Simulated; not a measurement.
# Al₃Ni₂ (charge +0.2): single-point calculation

System: Al₃Ni₂ (P-3m1, 5 atoms in the cell, total charge +0.2).
Method: DFT PBE, scalar-relativistic, plane waves, PAW, no spin polarisation.

The structure derives from a Materials Project entry. Figures and captions count atoms from 1; the log counts them from 0 in places.

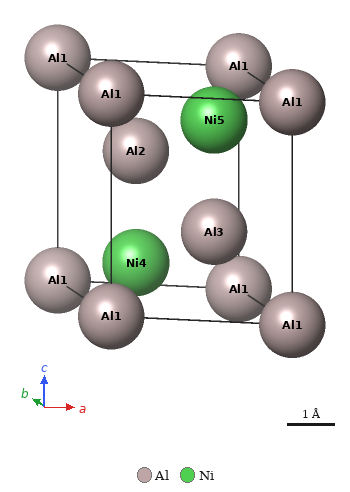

*The structure as given in the input (spheres-only view of the cell of the calculation, seen slightly off an axis; atoms are numbered from 1 in the order of the input).*

Input
```yaml
crystal:
  lattice:
    - [3.9941957288, 0.0, 0.0]
    - [-1.9970978644, 3.4590749688, 0.0]
    - [0.0, 0.0, 4.880862]
  atoms:
    - { symbol: Al, position: [0.0, 0.0, 0.0] }
    - { symbol: Al, position: [0.33333333, 0.66666667, 0.648083] }
    - { symbol: Al, position: [0.66666667, 0.33333333, 0.351917] }
    - { symbol: Ni, position: [0.33333333, 0.66666667, 0.146572] }
    - { symbol: Ni, position: [0.66666667, 0.33333333, 0.853428] }
total_charge: 0.2
basis:
  ecutwfc: 500
  fft_grid_basis: typed
kpoints:
  mp_grid: { grid: [12, 12, 8] }
hamiltonian:
  xc: pbe
  pseudopotentials: { kind: paw }
scf:
  occupations: { method: gaussian, width: 0.05 }
output:
  forces: true
  stress: true
  eigenvalues: true
  bader: true
  write_density: true
  volumetric_format: npy
```

Machine: 2 threads of Intel Xeon (Sapphire Rapids), 64 GiB of memory available, shared host.

Run as:
```bash
dft run input.yaml --threads 2 --pin off --max-ram 4096MiB --backend cpu --events-out ev --progress --plain --runs-dir out
```

What the program printed
```
Engine: dft, x86_64-unknown-linux-gnu
Pseudopotentials: kind: paw
Pseudopotential: Al, paw, valence charge 3, recommended cutoff 420 eV (normal), Al.paw
Pseudopotential: Ni, paw, valence charge 18, recommended cutoff 420 eV (normal), Ni.paw
Functional definition: PBE
  parameter kappa = 0.804
  parameter beta = 0.06672455060314922
  exchange = pbe_x(kappa = kappa, mu = beta*pi^2/3)
  correlation = pbe_c(beta = beta)
Crystal: 5 atoms, lattice volume = 67.435 Å³
Basis set: ecut = 500 eV, 1751 PW (Γ), exchange–correlation on 60×60×72 points (8 copies of the dense FFT grid, shifted against one another)
Bands: 28, of which v1, the nominal top of the filled ones, is band 22 counted from 1 (21 counted from 0)
Symmetry: 12 space group operations
Space group: P-3m1 (ITA 164), of the structure as read, at distance tolerance 4.1e-5 Å
k-points: 131 of 1152
Non-local potential: Al, projectors of the file, l = 0: 2, l = 1: 2, l = 2: 1
Non-local potential: Ni, projectors of the file, l = 0: 3, l = 1: 2, l = 2: 3, l = 3: 1
PAW form: soft (Blöchl's): semilocal exchange-correlation on the pseudo side does not see the compensation charge
PAW one-centre angular grid: Al, 110 points (default); XC on 64 Gauss nodes
PAW one-centre angular grid: Ni, 590 points (default); XC on 64 Gauss nodes
Initial density: superposition of atomic densities (neutral atoms scaled as one to the charged cell's electrons: chi_scale 0, normalization atom), corrected by the library's trained network
Initial wavefunctions: pseudopotential atomic-orbital guess
Functional: x = pbe(κ = 0.804, μ = 0.2195149727645171), c = pbe(β = 0.06672455060314922)
SCF iter   1: F=—  HF=-13297.927025 eV  |F-HF|=—  |Δ(HF+E_count)|=         —  Δρ=1.05e-1  dr2=5.75e0  ethr=1.77e-3  ⟨swp⟩=6.7  Hψ=17068  notcnv=0
preconditioner: auto → Kerker (q_TF=auto, 2.549 Å⁻¹)  [metal: Δε(μ)=0.041 eV  Ē_g=7.124 eV  σ=0.050 eV  W_gap=0.39  n_scr=20 (ndim 8)  ℏωp=24.3 eV  f_vac=0.000  D(μ)=1.45/eV (n_scr^D=8)]
SCF iter   2: F=—  HF=-13297.315911 eV  |F-HF|=—  |Δ(HF+E_count)|=   6.11e-1  Δρ=1.31e-2  dr2=2.45e-1  ethr=1.77e-3  ⟨swp⟩=2.8  Hψ=7101  notcnv=0  defer=165
SCF iter   3: F=—  HF=-13297.264431 eV  |F-HF|=—  |Δ(HF+E_count)|=   5.15e-2  Δρ=7.07e-3  dr2=8.13e-2  ethr=5.47e-4  ⟨swp⟩=2.8  Hψ=5446  notcnv=0  defer=164
SCF iter   4: F=—  HF=-13297.258576 eV  |F-HF|=—  |Δ(HF+E_count)|=   5.86e-3  Δρ=2.93e-3  dr2=6.52e-3  ethr=1.81e-4  ⟨swp⟩=2.3  Hψ=5325  notcnv=0  defer=164
SCF iter   5: F=—  HF=-13297.258279 eV  |F-HF|=—  |Δ(HF+E_count)|=   2.98e-4  Δρ=1.08e-3  dr2=1.25e-3  ethr=1.46e-5  ⟨swp⟩=2.3  Hψ=6134  notcnv=0  defer=164
SCF iter   6: F=—  HF=-13297.258138 eV  |F-HF|=—  |Δ(HF+E_count)|=   1.40e-4  Δρ=3.88e-4  dr2=9.66e-5  ethr=2.79e-6  ⟨swp⟩=2.2  Hψ=5334  notcnv=0  defer=164
SCF iter   7: F=—  HF=-13297.258127 eV  |F-HF|=—  |Δ(HF+E_count)|=   1.16e-5  Δρ=1.26e-4  dr2=1.14e-5  ethr=2.16e-7  ⟨swp⟩=1.3  Hψ=3762  notcnv=0  defer=164
SCF iter   8: F=—  HF=-13297.258127 eV  |F-HF|=—  |Δ(HF+E_count)|=   1.57e-7  Δρ=2.08e-5  dr2=3.40e-7  ethr=2.54e-8  ⟨swp⟩=2.4  Hψ=5860  notcnv=0  defer=164
SCF iter   9: F=-13297.258127 eV  HF=-13297.258127 eV  |F-HF|=1.78e-8  |Δ(HF+E_count)|=   1.96e-8  Δρ=7.38e-6  dr2=3.69e-8  ethr=2.23e-10  ⟨swp⟩=9.9  Hψ=18713  notcnv=0
SCF 1 converged in 9 iterations: F = -13297.258127 eV  dr2 = 3.69e-8
  greatest PAW one-centre occupation: 1.000 electrons in one spin orbital (limit 2), on the Ni atom at site 4 (counted from 0), in its partial waves of l = 1
SCF converged after 9 iterations
Free energy (F): -13297.258127 eV
Harris-Foulkes:  -13297.258127 eV  (|F-HF|=1.78e-8)
Internal energy: -13297.256959 eV  (E = F + TS)
E sigma→0 (E₀):  -13297.257543 eV
Entropy (-TS):   -0.001168 eV (-0.234 meV/atom)
Fermi energy:    11.231147 eV
--- Per-component energies (eV) ---
  E_band       = -762.341677
  E_kinetic    = 641.715778
  E_local      = -10234.126977  (includes V_loc(G=0)·N_el)
  E_nonlocal   = 1298.574560
  E_hartree    = 4452.069916
  E_xc         = -291.216999
  E_vxc        = -308.830033  (∫ρ·V_xc dr)
  E_paw        = -4662.527365  (= ΣΔE_a)
  E_vpaw       = -1063.797166  (= ΣTr[D̂ρ^β])
  E_aug_tail   = 0.000464  (compensation charges beyond the density's cutoff)
  E_ewald      = -4501.746336
  E_smearing   = -0.001168  (= −TS)
  E_closure    = -0.000000  (closes the sum)
  E_deformation_potential = 3.994630  (in the stress; not in F)
  Σ components = -13297.258127   (vs F -13297.258127, Δ=0.00e0)
--- Forces (eV/Å), atoms counted from 1 ---
  atom   1  Al    -0.00000000     0.00000000     0.00000000
  atom   2  Al    -0.00000000     0.00000000    -0.09665432
  atom   3  Al     0.00000000    -0.00000000     0.09665432
  atom   4  Ni     0.00000000    -0.00000000     0.01950404
  atom   5  Ni    -0.00000000     0.00000000    -0.01950404
  max |Σ_I F_I| component: 1.85e-17 eV/Å
--- Stress (GPa, compression-positive) ---
        7.032873      -0.000000       0.000000
       -0.000000       7.032873      -0.000000
        0.000000      -0.000000       6.470995
  P = ⅓ Tr σ = 6.8456 GPa (68.456 kbar)
--- Band table (eV; the first three rows and the last of 131) ---
  k-point 0: bands = ["-92.0449", "-92.0398", "-52.4607", "-52.4460", "-52.4421", "-52.4421", "-52.4214", "-52.4214", "0.8496", "6.1470", "6.5466", "7.8050", "7.8050", "8.3836", "8.3836", "9.2585", "9.2585", "9.6638", "9.7162", "9.7162", "10.0949", "12.7152", "12.7152", "14.6060", "14.6060", "15.8719", "16.1857", "18.3496"]
  k-point 1: bands = ["-92.0449", "-92.0398", "-52.4607", "-52.4461", "-52.4421", "-52.4421", "-52.4214", "-52.4214", "0.9443", "5.3363", "7.1160", "7.7914", "7.7914", "8.3701", "8.3701", "9.2873", "9.2873", "9.5047", "9.7215", "9.7215", "10.6793", "12.8186", "12.8186", "14.6440", "14.6440", "15.8786", "16.2103", "17.5577"]
  k-point 2: bands = ["-92.0449", "-92.0398", "-52.4607", "-52.4461", "-52.4421", "-52.4421", "-52.4214", "-52.4214", "1.2230", "4.3176", "7.5345", "7.7602", "7.7602", "8.3371", "8.3371", "9.3688", "9.3688", "9.4072", "9.7194", "9.7194", "11.9074", "13.1248", "13.1248", "14.7384", "14.7384", "15.8693", "16.3148", "16.5377"]
  k-point 130: bands = ["-92.0423", "-92.0423", "-52.4586", "-52.4586", "-52.4454", "-52.4268", "-52.4268", "-52.4186", "5.5829", "5.7911", "5.7911", "6.2337", "6.2337", "7.0406", "8.7038", "8.7038", "8.7824", "9.4057", "9.5593", "9.5593", "9.7363", "10.0037", "10.0037", "11.2682", "17.3063", "18.1505", "18.1505", "19.3513"]
--- Bader charges: 5 sites ---
  site symbol  charge [e]  shift [e]
     0     Al      1.7304     0.0005
     1     Al      1.6077     0.0006
     2     Al      1.6077     0.0006
     3     Ni     -2.3729     0.0009
     4     Ni     -2.3729     0.0009
  estimated error of the sums over rays = 6.7e-4 e
```

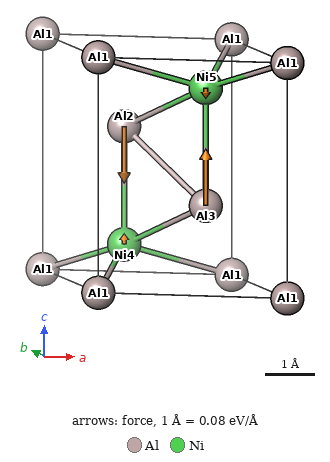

*Forces on the atoms as orange arrows (ball-and-stick view of the cell of the calculation, seen slightly off an axis; atoms are numbered from 1 in the order of the input).*

The largest act on Al2, Al3 (0.10 eV/Å). The geometry is not a stationary point of this energy.

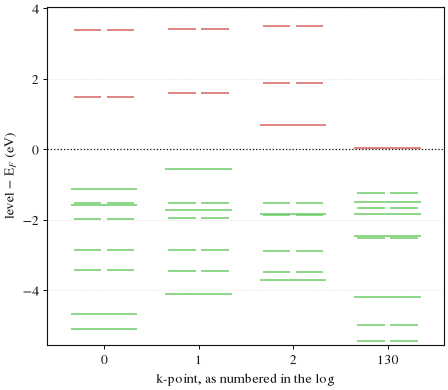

*Kohn–Sham levels near the Fermi level (dotted) at the few k-points that the log prints; levels within 0.02 eV of each other stand side by side.*

The system is metallic on the full mesh.

Key numbers

```csv
quantity,value
outcome,converged
space group (tolerance 0.01 Å),P-3m1 (164)
electrons treated,44.800
free energy,−13297.2581 eV
Fermi energy,11.231 eV
gap on the k-point mesh,none (metallic)
pressure,6.85 GPa
largest force (length of the vector),0.097 eV/Å
wall time,63 s (CPU time 2.1 min)
peak memory,0.57 GiB
```

The run has no spin polarisation, so a magnetic state may lie lower.
